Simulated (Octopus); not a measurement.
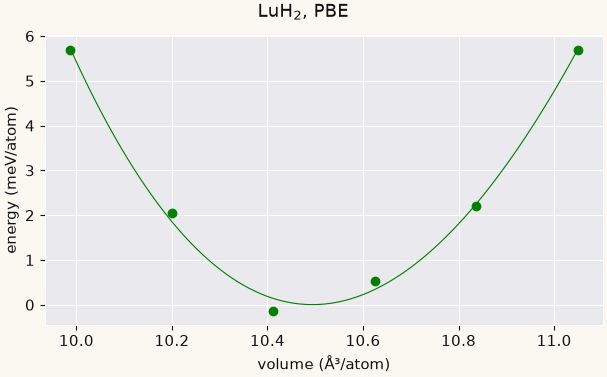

Plotted: energy against volume for LuH₂, space group Fm-3m (No. 225).

Cell as given: a = 3.559 Å, b = 3.559 Å, c = 3.559 Å, α = 60.00°, β = 60.00°, γ = 60.00°; 3 atoms.

Computed with Octopus 16.4: DFT on a real-space grid with pseudopotentials, no spin polarisation; energies at scaled volumes of the given cell, shape and fractions fixed, counted from the fit's minimum, third-order Birch-Murnaghan fit. Level: PBE.

| setting | value |
| --- | --- |
| k mesh | 9×9×9 |
| occupations | Fermi–Dirac |
| smearing width | 0.05 eV |
| potentials | pseudodojo_pbe |
| program settings | grid points 30,30,30 |

This calculation gives: equilibrium volume 10.49 Å³/atom and bulk modulus 68.3 GPa.

Now Lu is replaced by Zr on all its sites, which gives ZrH₂ in the same structure. The second calculation uses k mesh 10×10×10. What happens?

The equilibrium volume falls from 10.49 to 9.27 Å³/atom (−12 %) and the bulk modulus rises from 68.3 to 136.8 GPa (+100 %).

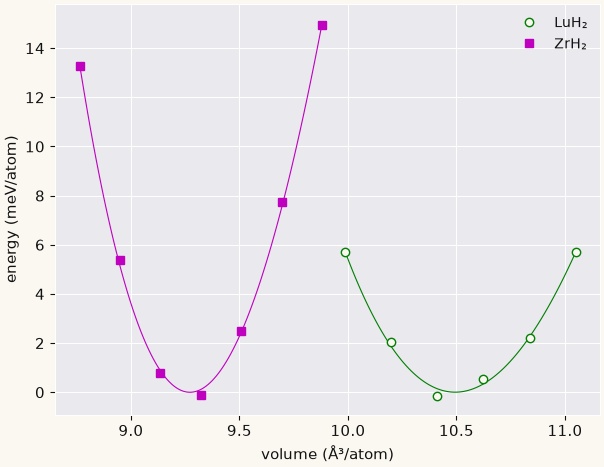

The two results together.

V0 and the bulk modulus come from third-order Birch–Murnaghan fits.

Cost: 15 timed runs behind this (PBE equation of state; inputs of 3 atoms) needed 2.9 to 48 min of wall time each (median 7.4 min), on one thread of Arm Neoverse V2. The hosts were shared with other jobs.
